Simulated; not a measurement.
# Single-point calculation, with input and output: TiAl₃N₄

TiAl₃N₄ (8 atoms in the cell), computed with DFT, PBE, plane waves, PAW, spin-polarised.

The structure was made by a generator, so it may or may not be a known phase. Figures and captions count atoms from 1; the log counts them from 0 in places.

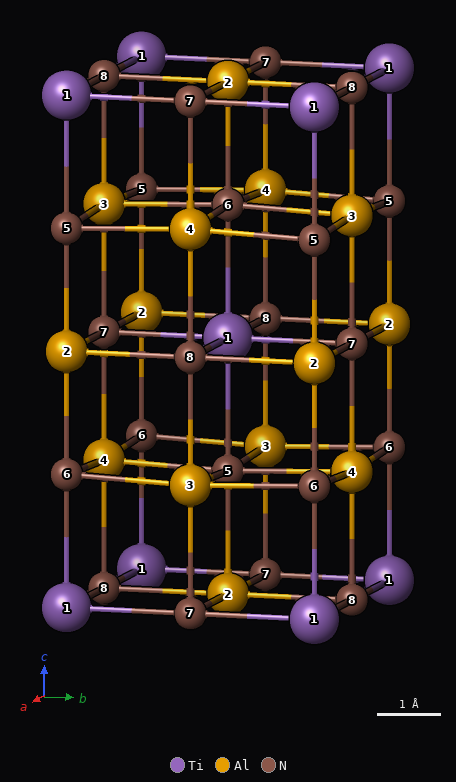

The structure as given in the input (ball-and-stick view of the cell 2 times as large as that of the calculation, set on its symmetry axes, seen slightly off an axis; atoms are numbered from 1 in the order of the input). Near neighbours in the crystal (not all of them lie inside the picture): Ti has 6 N at 2.07 to 2.15 Å; Al has 6 N at 1.99 to 2.07 Å; N has 5 Al at 1.99 to 2.07 Å and 1 Ti at 2.15 Å; N has 4 Al at 2.07 Å and 2 Ti at 2.07 Å.

## Key numbers

| quantity | value |
| --- | --- |
| outcome | converged |
| space group (tolerance 0.01 Å) | I4/mmm (139) |
| electrons treated | 41 |
| free energy | −5657.5720 eV |
| Fermi energy | 14.339 eV |
| gap on the k-point mesh | none (metallic) |
| net moment of the cell | 0.00 μB |
| integrated absolute moment | 0.00 μB |
| pressure | 0.00 GPa |
| largest force (length of the vector) | 0.001 eV/Å |
| hardware | 1 thread of AMD EPYC (Zen 5), 64 GiB of memory available, shared host |
| wall time | 52 s |
| peak memory | 0.87 GiB |

## Remarks

Settings chosen away from the usual ones: basis.ecutrho_ratio set to 8. Warnings of the run: some starting moments were not kept.

## Input
```yaml
crystal:
  lattice:
    - [-2.0665884106, 2.0665884106, 4.1406670627]
    - [2.0665884106, -2.0665884106, 4.1406670627]
    - [2.0665884106, 2.0665884106, -4.1406670627]
  atoms:
    - { symbol: Ti, position: [0.0, 0.0, 0.0], spin: 0.29 }
    - { symbol: Al, position: [0.5, 0.5, 0.0] }
    - { symbol: Al, position: [0.75, 0.25, 0.5] }
    - { symbol: Al, position: [0.25, 0.75, 0.5] }
    - { symbol: "N", position: [0.7402856797, 0.7402856797, 0.0] }
    - { symbol: "N", position: [0.2597143203, 0.2597143203, 0.0] }
    - { symbol: "N", position: [0.5, 0.0, 0.5] }
    - { symbol: "N", position: [0.0, 0.5, 0.5] }
basis:
  ecutwfc: 420
  ecutrho_ratio: 8
kpoints:
  mp_grid: { grid: [12, 12, 12] }
hamiltonian:
  xc: pbe
scf:
  occupations: { method: gaussian, width: 0.1 }
output:
  forces: true
  eigenvalues: true
  stress: true
magnetization:
  spin_polarized: true
```

Command:
```bash
dft run input.yaml --threads 1 --pin off --max-ram 2560MiB --backend cpu --events-out ev --progress --plain --runs-dir out
```

## Log
```
Engine: dft, x86_64-unknown-linux-gnu
Pseudopotentials: kind: paw
Pseudopotential: Ti, paw, valence charge 12, recommended cutoff 420 eV (normal), Ti.paw
Pseudopotential: Al, paw, valence charge 3, recommended cutoff 420 eV (normal), Al.paw
Pseudopotential: N, paw, valence charge 5, recommended cutoff 420 eV (normal), N.paw
Functional definition: PBE
  parameter kappa = 0.804
  parameter beta = 0.06672455060314922
  exchange = pbe_x(kappa = kappa, mu = beta*pi^2/3)
  correlation = pbe_c(beta = beta)
Crystal: 8 atoms, lattice volume = 70.736 Å³
Basis set: ecut = 420 eV, 1393 PW (Γ), exchange–correlation on 96×96×96 points (8 copies of the dense FFT grid, shifted against one another)
Bands: 29, of which v1, the nominal top of the filled ones, is band 21 counted from 1 (20 counted from 0)
Symmetry: 16 space group operations
Space group: I4/mmm (ITA 139), of the structure as read, at distance tolerance 4.1e-5 Å
Magnetic group: BNS 139.531 (UNI 1191), of the structure as read, at distance tolerance 4.1e-5 Å
k-points: 163 of 1728
Non-local potential: Ti, projectors of the file, l = 0: 3, l = 1: 2, l = 2: 3, l = 3: 1
Non-local potential: Al, projectors of the file, l = 0: 2, l = 1: 2, l = 2: 1
Non-local potential: N, projectors of the file, l = 0: 2, l = 1: 2, l = 2: 1
PAW form: soft (Blöchl's): semilocal exchange-correlation on the pseudo side does not see the compensation charge
PAW one-centre angular grid: Ti, 590 points (default); XC on 64 Gauss nodes
PAW one-centre angular grid: Al, 110 points (default); XC on 64 Gauss nodes
PAW one-centre angular grid: N, 110 points (default); XC on 64 Gauss nodes
Initial density: superposition of atomic densities (chi_scale 0.1, normalization cell, long waves kept (reshape's long-wave potential 0.01 eV rms))
Starting moments: Σ|m| = 0.29 μB on 1 of 8 sites
Initial wavefunctions: pseudopotential atomic-orbital guess
Functional: x = pbe(κ = 0.804, μ = 0.2195149727645171), c = pbe(β = 0.06672455060314922)
SCF iter   1: F=—  HF=-5660.660800 eV  |F-HF|=—  |Δ(HF+E_count)|=         —  Δρ=5.42e-2 (↑5.34e-2 ↓5.42e-2)  dr2=1.02e1  dr2_m=8.00e-3  M=0.167 μB ∫|m|=0.178 μB  β_m=0.30  ethr=3.10e-3  ⟨swp⟩=8.2  Hψ=49802  notcnv=0  defer=34
Mixer restart at iter 1: flushing history
preconditioner: auto → Kerker (q_TF=auto, 2.491 Å⁻¹)  [metal: Δε(μ)=0.007 eV  Ē_g=12.219 eV  σ=0.100 eV  W_gap=0.04  n_scr=14 (ndim 8)  ℏωp=25.4 eV  f_vac=0.000  D(μ)=2.58/eV (n_scr^D=14)]
spin=Collinear: Kerker preconditioning applied to the charge; magnetization (m = ρ↑ − ρ↓) channel mixes plain (no charge-response kernel on spin).
SCF iter   2: F=—  HF=-5658.735202 eV  |F-HF|=—  |Δ(HF+E_count)|=    1.93e0  Δρ=3.31e-2 (↑3.17e-2 ↓3.31e-2)  dr2=4.04e0  dr2_m=5.37e-3  M=0.150 μB ∫|m|=0.163 μB  β_m=0.50  ethr=3.10e-3  ⟨swp⟩=2.1  Hψ=18272  notcnv=0  defer=989
SCF iter   3: F=—  HF=-5657.780537 eV  |F-HF|=—  |Δ(HF+E_count)|=   9.55e-1  Δρ=1.35e-2 (↑1.26e-2 ↓1.35e-2)  dr2=6.49e-1  dr2_m=1.03e-3  M=0.126 μB ∫|m|=0.140 μB  β_m=0.75  ethr=3.10e-3  ⟨swp⟩=2.6  Hψ=16747  notcnv=0  defer=989
SCF iter   4: F=—  HF=-5657.544481 eV  |F-HF|=—  |Δ(HF+E_count)|=   2.36e-1  Δρ=2.84e-3 (↑2.84e-3 ↓2.50e-3)  dr2=2.03e-2  dr2_m=9.16e-5  M=0.102 μB ∫|m|=0.112 μB  β_m=0.88  ethr=1.58e-3  ⟨swp⟩=3.6  Hψ=19294  notcnv=0  defer=756
SCF iter   5: F=—  HF=-5657.572058 eV  |F-HF|=—  |Δ(HF+E_count)|=   2.76e-2  Δρ=1.32e-3 (↑1.32e-3 ↓8.48e-4)  dr2=3.85e-3  dr2_m=1.29e-4  M=0.081 μB ∫|m|=0.091 μB  β_m=0.94  ethr=4.96e-5  ⟨swp⟩=2.0  Hψ=18871  notcnv=0  defer=758
SCF iter   6: F=—  HF=-5657.571739 eV  |F-HF|=—  |Δ(HF+E_count)|=   3.19e-4  Δρ=6.48e-4 (↑2.81e-4 ↓6.48e-4)  dr2=4.38e-4  dr2_m=6.78e-5  M=0.064 μB ∫|m|=0.071 μB  β_m=0.97  ethr=9.39e-6  ⟨swp⟩=2.1  Hψ=15756  notcnv=0  defer=759
SCF iter   7: F=—  HF=-5657.571935 eV  |F-HF|=—  |Δ(HF+E_count)|=   1.96e-4  Δρ=3.67e-4 (↑3.67e-4 ↓2.82e-4)  dr2=4.11e-5  dr2_m=6.28e-5  M=0.052 μB ∫|m|=0.058 μB  β_m=0.98  ethr=1.07e-6  ⟨swp⟩=2.0  Hψ=15914  notcnv=0  defer=758
SCF iter   8: F=—  HF=-5657.571958 eV  |F-HF|=—  |Δ(HF+E_count)|=   2.29e-5  Δρ=2.62e-4 (↑1.66e-4 ↓2.62e-4)  dr2=1.47e-5  dr2_m=2.77e-5  M=0.037 μB ∫|m|=0.042 μB  β_m=0.99  ethr=1.00e-7  ⟨swp⟩=2.0  Hψ=16320  notcnv=0  defer=759
SCF iter   9: F=—  HF=-5657.571979 eV  |F-HF|=—  |Δ(HF+E_count)|=   2.09e-5  Δρ=1.95e-4 (↑1.95e-4 ↓1.01e-4)  dr2=2.51e-5  dr2_m=1.03e-5  M=0.022 μB ∫|m|=0.025 μB  β_m=1.00  ethr=3.59e-8  ⟨swp⟩=2.1  Hψ=16393  notcnv=0  defer=759
SCF iter  10: F=—  HF=-5657.571986 eV  |F-HF|=—  |Δ(HF+E_count)|=   6.91e-6  Δρ=9.91e-5 (↑9.91e-5 ↓5.20e-5)  dr2=1.07e-5  dr2_m=2.24e-6  M=0.010 μB ∫|m|=0.011 μB  β_m=0.94  ethr=3.59e-8  ⟨swp⟩=2.0  Hψ=16310  notcnv=0  defer=759
SCF iter  11: F=—  HF=-5657.571985 eV  |F-HF|=—  |Δ(HF+E_count)|=   9.97e-7  Δρ=3.39e-5 (↑1.57e-5 ↓3.39e-5)  dr2=9.96e-7  dr2_m=2.58e-7  M=0.003 μB ∫|m|=0.004 μB  β_m=0.95  ethr=2.61e-8  ⟨swp⟩=2.0  Hψ=16295  notcnv=0  defer=759
SCF iter  12: F=—  HF=-5657.571985 eV  |F-HF|=—  |Δ(HF+E_count)|=   1.08e-7  Δρ=4.46e-6 (↑4.00e-6 ↓4.46e-6)  dr2=6.60e-8  dr2_m=1.43e-9  M=0.000 μB ∫|m|=0.000 μB  β_m=0.97  ethr=2.43e-9  ⟨swp⟩=2.0  Hψ=16259  notcnv=0  defer=759
SCF iter  13: F=—  HF=-5657.571985 eV  |F-HF|=—  |Δ(HF+E_count)|=   2.73e-8  Δρ=1.31e-6 (↑1.17e-6 ↓1.31e-6)  dr2=5.48e-9  dr2_m=1.29e-11  M=-0.000 μB ∫|m|=0.000 μB  β_m=0.99  ethr=1.61e-10  ⟨swp⟩=2.1  Hψ=14164  notcnv=0  defer=759
SCF iter  14: F=-5657.571985 eV  HF=-5657.571985 eV  |F-HF|=1.34e-9  |Δ(HF+E_count)|=  2.90e-10  Δρ=6.84e-7 (↑6.84e-7 ↓5.67e-7)  dr2=1.50e-9  dr2_m=3.84e-12  M=0.000 μB ∫|m|=0.000 μB  ethr=1.34e-11  ⟨swp⟩=9.3  Hψ=40534  notcnv=0
SCF 1 converged in 14 iterations: F = -5657.571985 eV  dr2 = 1.50e-9
  greatest PAW one-centre occupation: 0.999 electrons in one spin orbital (limit 2), on the Ti atom at site 0 (counted from 0), in its partial waves of l = 0
Starting moments: Σ|m| = 2 μB on 1 of 8 sites
SCF iter   1: F=—  HF=-5660.455687 eV  |F-HF|=—  |Δ(HF+E_count)|=         —  Δρ=7.20e-2 (↑5.35e-2 ↓7.20e-2)  dr2=1.01e1  dr2_m=8.40e-1  M=0.990 μB ∫|m|=1.188 μB  β_m=0.30  ethr=3.10e-3  ⟨swp⟩=8.2  Hψ=49543  notcnv=0  defer=18
preconditioner: auto → Kerker (q_TF=auto, 2.491 Å⁻¹)  [metal: Δε(μ)=0.003 eV  Ē_g=11.854 eV  σ=0.100 eV  W_gap=0.02  n_scr=14 (ndim 8)  ℏωp=25.4 eV  f_vac=0.000  D(μ)=2.08/eV (n_scr^D=14)]
spin=Collinear: Kerker preconditioning applied to the charge; magnetization (m = ρ↑ − ρ↓) channel mixes plain (no charge-response kernel on spin).
SCF iter   2: F=—  HF=-5658.796480 eV  |F-HF|=—  |Δ(HF+E_count)|=    1.66e0  Δρ=4.98e-2 (↑3.51e-2 ↓4.98e-2)  dr2=4.43e0  dr2_m=5.06e-1  M=0.940 μB ∫|m|=1.111 μB  β_m=0.30  ethr=3.10e-3  ⟨swp⟩=2.0  Hψ=18029  notcnv=0  defer=948
SCF iter   3: F=—  HF=-5657.612346 eV  |F-HF|=—  |Δ(HF+E_count)|=    1.18e0  Δρ=2.95e-2 (↑2.81e-2 ↓2.95e-2)  dr2=6.08e-1  dr2_m=3.85e-1  M=0.832 μB ∫|m|=0.971 μB  β_m=0.30  ethr=3.10e-3  ⟨swp⟩=3.0  Hψ=16692  notcnv=0  defer=930
SCF iter   4: F=—  HF=-5657.497852 eV  |F-HF|=—  |Δ(HF+E_count)|=   1.14e-1  Δρ=2.34e-2 (↑2.34e-2 ↓1.79e-2)  dr2=8.66e-2  dr2_m=2.54e-1  M=0.771 μB ∫|m|=0.885 μB  β_m=0.30  ethr=1.48e-3  ⟨swp⟩=2.4  Hψ=14226  notcnv=0  defer=778
SCF iter   5: F=—  HF=-5657.504631 eV  |F-HF|=—  |Δ(HF+E_count)|=   6.78e-3  Δρ=1.66e-2 (↑1.66e-2 ↓1.36e-2)  dr2=1.44e-2  dr2_m=1.45e-1  M=0.741 μB ∫|m|=0.844 μB  β_m=0.30  ethr=2.11e-4  ⟨swp⟩=2.5  Hψ=17222  notcnv=0  defer=786
SCF iter   6: F=—  HF=-5657.522053 eV  |F-HF|=—  |Δ(HF+E_count)|=   1.74e-2  Δρ=1.16e-2 (↑1.16e-2 ↓1.14e-2)  dr2=3.24e-3  dr2_m=8.45e-2  M=0.711 μB ∫|m|=0.806 μB  β_m=0.30  ethr=3.50e-5  ⟨swp⟩=2.0  Hψ=13652  notcnv=0  defer=786
SCF iter   7: F=—  HF=-5657.534032 eV  |F-HF|=—  |Δ(HF+E_count)|=   1.20e-2  Δρ=9.32e-3 (↑8.81e-3 ↓9.32e-3)  dr2=6.71e-4  dr2_m=5.33e-2  M=0.676 μB ∫|m|=0.765 μB  β_m=0.30  ethr=7.90e-6  ⟨swp⟩=2.5  Hψ=15537  notcnv=0  defer=786
Mixer restart at iter 7: flushing history
spin-set hold released at iteration 7 (site moments contracting): the magnetisation degrees of freedom join the quasi-Newton model from the next iteration; the mixer history was flushed
SCF iter   8: F=—  HF=-5657.542218 eV  |F-HF|=—  |Δ(HF+E_count)|=   8.19e-3  Δρ=7.49e-3 (↑7.40e-3 ↓7.49e-3)  dr2=2.84e-4  dr2_m=3.59e-2  M=0.639 μB ∫|m|=0.723 μB  β_m=0.49  ethr=1.64e-6  ⟨swp⟩=2.2  Hψ=14749  notcnv=0  defer=785
SCF iter   9: F=—  HF=-5657.560501 eV  |F-HF|=—  |Δ(HF+E_count)|=   1.83e-2  Δρ=2.96e-3 (↑2.74e-3 ↓2.96e-3)  dr2=3.30e-4  dr2_m=5.16e-3  M=0.484 μB ∫|m|=0.546 μB  β_m=0.81  ethr=6.92e-7  ⟨swp⟩=2.7  Hψ=16866  notcnv=0  defer=784
SCF iter  10: F=—  HF=-5657.566953 eV  |F-HF|=—  |Δ(HF+E_count)|=   6.45e-3  Δρ=1.37e-3 (↑1.37e-3 ↓9.46e-4)  dr2=3.19e-4  dr2_m=8.33e-4  M=0.352 μB ∫|m|=0.394 μB  β_m=0.91  ethr=6.92e-7  ⟨swp⟩=2.4  Hψ=16810  notcnv=0  defer=780
SCF iter  11: F=—  HF=-5657.569704 eV  |F-HF|=—  |Δ(HF+E_count)|=   2.75e-3  Δρ=9.26e-4 (↑6.36e-4 ↓9.26e-4)  dr2=1.49e-4  dr2_m=3.71e-4  M=0.250 μB ∫|m|=0.278 μB  β_m=0.95  ethr=6.92e-7  ⟨swp⟩=2.3  Hψ=15896  notcnv=0  defer=780
SCF iter  12: F=—  HF=-5657.571114 eV  |F-HF|=—  |Δ(HF+E_count)|=   1.41e-3  Δρ=5.59e-4 (↑5.59e-4 ↓4.69e-4)  dr2=9.12e-5  dr2_m=1.50e-4  M=0.166 μB ∫|m|=0.183 μB  β_m=0.98  ethr=3.63e-7  ⟨swp⟩=2.2  Hψ=15695  notcnv=0  defer=780
SCF iter  13: F=—  HF=-5657.571882 eV  |F-HF|=—  |Δ(HF+E_count)|=   7.68e-4  Δρ=2.65e-4 (↑1.79e-4 ↓2.65e-4)  dr2=6.55e-5  dr2_m=1.99e-5  M=0.065 μB ∫|m|=0.071 μB  β_m=0.92  ethr=2.23e-7  ⟨swp⟩=2.6  Hψ=16577  notcnv=0  defer=780
SCF iter  14: F=—  HF=-5657.571961 eV  |F-HF|=—  |Δ(HF+E_count)|=   7.96e-5  Δρ=1.20e-4 (↑7.05e-5 ↓1.20e-4)  dr2=8.33e-6  dr2_m=4.39e-6  M=0.031 μB ∫|m|=0.034 μB  β_m=0.96  ethr=1.60e-7  ⟨swp⟩=2.1  Hψ=15851  notcnv=0  defer=770
SCF iter  15: F=—  HF=-5657.571983 eV  |F-HF|=—  |Δ(HF+E_count)|=   2.18e-5  Δρ=2.73e-5 (↑2.23e-5 ↓2.73e-5)  dr2=1.39e-6  dr2_m=2.46e-7  M=0.008 μB ∫|m|=0.009 μB  β_m=0.98  ethr=2.03e-8  ⟨swp⟩=2.3  Hψ=15689  notcnv=0  defer=770
iter 16 did not close the SCF: its close was put off for a magnetic moment that had not settled (scf_convergence_deferred on its scf_iter line)
SCF iter  16: F=-5657.571985 eV  HF=-5657.571985 eV  |F-HF|=3.40e-8  |Δ(HF+E_count)|=   1.42e-6  Δρ=4.75e-6 (↑4.75e-6 ↓4.49e-6)  dr2=5.83e-8  dr2_m=7.21e-9  M=0.000 μB ∫|m|=0.000 μB  β_m=0.99  ethr=2.44e-10  ⟨swp⟩=1.4  Hψ=26606  notcnv=0
iter 17 did not close the SCF: its close was put off for a magnetic moment that had not settled (scf_convergence_deferred on its scf_iter line)
SCF iter  17: F=-5657.571985 eV  HF=-5657.571985 eV  |F-HF|=1.85e-9  |Δ(HF+E_count)|=   4.58e-9  Δρ=1.39e-6 (↑1.36e-6 ↓1.39e-6)  dr2=3.29e-9  dr2_m=6.28e-10  M=-0.000 μB ∫|m|=0.000 μB  β_m=0.99  ethr=1.42e-10  ⟨swp⟩=1.0  Hψ=25388  notcnv=0
iter 18 did not close the SCF: its close was put off for a magnetic moment that had not settled (scf_convergence_deferred on its scf_iter line)
SCF iter  18: F=-5657.571985 eV  HF=-5657.571985 eV  |F-HF|=1.09e-10  |Δ(HF+E_count)|=  5.00e-11  Δρ=7.86e-7 (↑3.49e-7 ↓7.86e-7)  dr2=2.88e-10  dr2_m=1.78e-10  M=-0.000 μB ∫|m|=0.000 μB  β_m=0.97  ethr=8.02e-12  ⟨swp⟩=1.0  Hψ=25907  notcnv=0
SCF iter  19: F=-5657.571985 eV  HF=-5657.571985 eV  |F-HF|=2.00e-11  |Δ(HF+E_count)|=   1.00e-9  Δρ=1.35e-7 (↑1.29e-7 ↓1.35e-7)  dr2=3.31e-11  dr2_m=4.71e-12  M=-0.000 μB ∫|m|=0.000 μB  ethr=1.00e-12  ⟨swp⟩=1.0  Hψ=26514  notcnv=0
SCF 2 converged in 19 iterations: F = -5657.571985 eV  dr2 = 3.31e-11
WARN: the starting moments were not kept: the SCF closed with an absolute magnetisation of 3.9e-5 μB, where they sum to 0.29 μB in size (1 site). That is at most 0.1 of that sum. Measured as dr2_m measures the in/out step, that magnetisation stands 5.9e-10 eV from none, at or under the dr2_threshold of 1.0e-7 eV: it is no larger than a step whose dr2_m would equal this threshold. The system may hold no moment; this SCF shows only that its start led to no more than that. To try another start: raise the starting moments (crystal.atoms[].spin, magnetization.per_species, magnetization.initial_magnetization, or on a non-collinear deck that types none of these the spinor_matrix: blocks that start its atoms; where the total moment is fixed, keep their sum and leave initial_magnetization as it is; typed ones take the place of any that the run laid by itself, positive ones on a crystal's lanthanoids without a Hubbard term where scf.initial_density.shell_occupations: [] is typed) or, if the notice of its spin-set hold's release reads "site moments contracting" or "site moments show no strong build", lengthen the hold (scf.mixing.spin_hold: { on: { confirm: 4 } }). Each may lead to a state that holds a moment. A second SCF, from the converged charge density, with the starting moments and any scf.initial_density.shell_occupations laid on it anew, would have followed, and was not run: the deck does not ask for one (magnetization.retry_lost_moments is false, the default). To let it run, set magnetization.retry_lost_moments: true and run the deck again, where that key's refused combinations let it; where memory then withholds it, that run's warning says so.
SCF converged after 14 iterations
Magnetization: 0.0000 μB (20.5000 up, 20.5000 down)
Absolute magnetization: 0.0000 μB (∫|ρ↑−ρ↓|, with the PAW one-centre terms)
Spin contamination: 0.0000 ħ² per cell (⟨S²⟩ above its minimum at these occupations)
Per-site moments (μB) at R_I (Å): [(2.2049194485333866e-5, 0.8524677193725), (6.562723340526834e-9, 0.8208279746471245), (1.2702905869154276e-7, 0.8531133750658245), (1.2702905865832697e-7, 0.8531133750658245), (7.198150419329635e-7, 0.8208279746471245), (7.198150419050315e-7, 0.8208279746471245), (-7.168700388410403e-7, 0.8524677193725), (-7.1687003875294e-7, 0.8524677193725)]
Free energy (F): -5657.571985 eV
Harris-Foulkes:  -5657.571985 eV  (|F-HF|=1.34e-9)
Internal energy: -5657.561584 eV  (E = F + TS)
E sigma→0 (E₀):  -5657.566784 eV
Entropy (-TS):   -0.010401 eV (-1.300 meV/atom)
Fermi energy:    14.338871 eV
--- Per-component energies (eV) ---
  E_band       = -8.726940
  E_kinetic    = 890.980927
  E_local      = -1683.236504  (includes V_loc(G=0)·N_el)
  E_nonlocal   = 213.315584
  E_hartree    = 678.152499
  E_xc         = -467.683913
  E_vxc        = -529.033232  (∫ρ·V_xc dr)
  E_paw        = -2957.926782  (= ΣΔE_a)
  E_vpaw       = -257.059862  (= ΣTr[D̂ρ^β])
  E_aug_tail   = -0.000004  (compensation charges beyond the density's cutoff)
  E_ewald      = -2331.163391
  E_smearing   = -0.010401  (= −TS)
  E_closure    = -0.000000  (closes the sum)
  Σ components = -5657.571985   (vs F -5657.571985, Δ=0.00e0)
--- Forces (eV/Å), atoms counted from 1 ---
  atom   1  Ti    -0.00000000     0.00000000    -0.00000000
  atom   2  Al     0.00000000     0.00000000     0.00000000
  atom   3  Al     0.00000000    -0.00000000     0.00000000
  atom   4  Al     0.00000000    -0.00000000     0.00000000
  atom   5  N      0.00000000    -0.00000000    -0.00133160
  atom   6  N      0.00000000     0.00000000     0.00133160
  atom   7  N      0.00000000     0.00000000     0.00000000
  atom   8  N      0.00000000     0.00000000     0.00000000
  max |Σ_I F_I| component: 3.04e-18 eV/Å
--- Stress (GPa, compression-positive) ---
       -0.004715       0.000000       0.000000
        0.000000      -0.004715       0.000000
        0.000000       0.000000       0.016254
  P = ⅓ Tr σ = 0.0023 GPa (0.023 kbar)
--- Band table (eV; the first three rows and the last of 326) ---
  k-point 0 ↑: bands = ["-43.6120", "-19.9960", "-19.9543", "-19.9543", "-4.8089", "-1.5135", "-1.4126", "-1.0316", "5.6016", "6.2371", "6.2371", "7.3457", "7.3457", "7.9312", "8.4436", "9.9263", "9.9263", "11.7892", "11.9813", "11.9813", "13.1757", "14.7219", "14.7219", "15.8252", "16.3212", "16.3700", "18.6976", "19.1248", "19.7881"]
  k-point 1 ↑: bands = ["-43.6119", "-19.9958", "-19.9565", "-19.9563", "-4.7160", "-1.5241", "-1.3830", "-1.1132", "5.6632", "5.8354", "6.4785", "6.8613", "7.4870", "8.3762", "8.7712", "9.4988", "9.8945", "11.4937", "11.6410", "11.8126", "13.5485", "14.7342", "14.8012", "15.9962", "16.6048", "16.6847", "18.9157", "19.2159", "20.0186"]
  k-point 2 ↑: bands = ["-43.6117", "-19.9955", "-19.9625", "-19.9617", "-4.4435", "-1.5514", "-1.3197", "-1.3145", "5.1539", "5.8569", "6.0538", "7.1418", "7.8820", "8.5391", "9.1549", "9.2072", "9.7805", "10.4757", "11.2239", "11.4878", "14.2437", "14.8005", "15.0153", "16.3938", "17.2503", "17.4513", "19.4387", "19.4998", "20.6288"]
  k-point 162 ↓: bands = ["-43.6119", "-20.0016", "-19.9548", "-19.9548", "-3.4316", "-3.3204", "-1.6460", "-1.1384", "5.4308", "5.4308", "7.6991", "8.0282", "9.0271", "9.4609", "9.4609", "9.8873", "10.0250", "10.0250", "11.2435", "11.2435", "13.3835", "13.3835", "13.4385", "15.5695", "16.4456", "16.5197", "18.6516", "18.8869", "19.1661"]
```

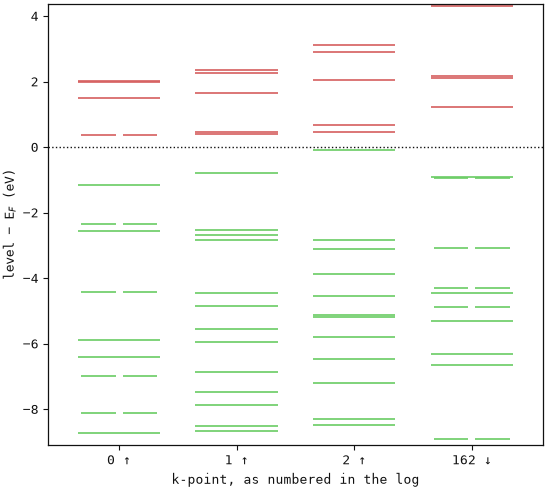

Kohn–Sham levels near the Fermi level (dotted) at the few k-points that the log prints; levels within 0.02 eV of each other stand side by side. The system is metallic on the full mesh.
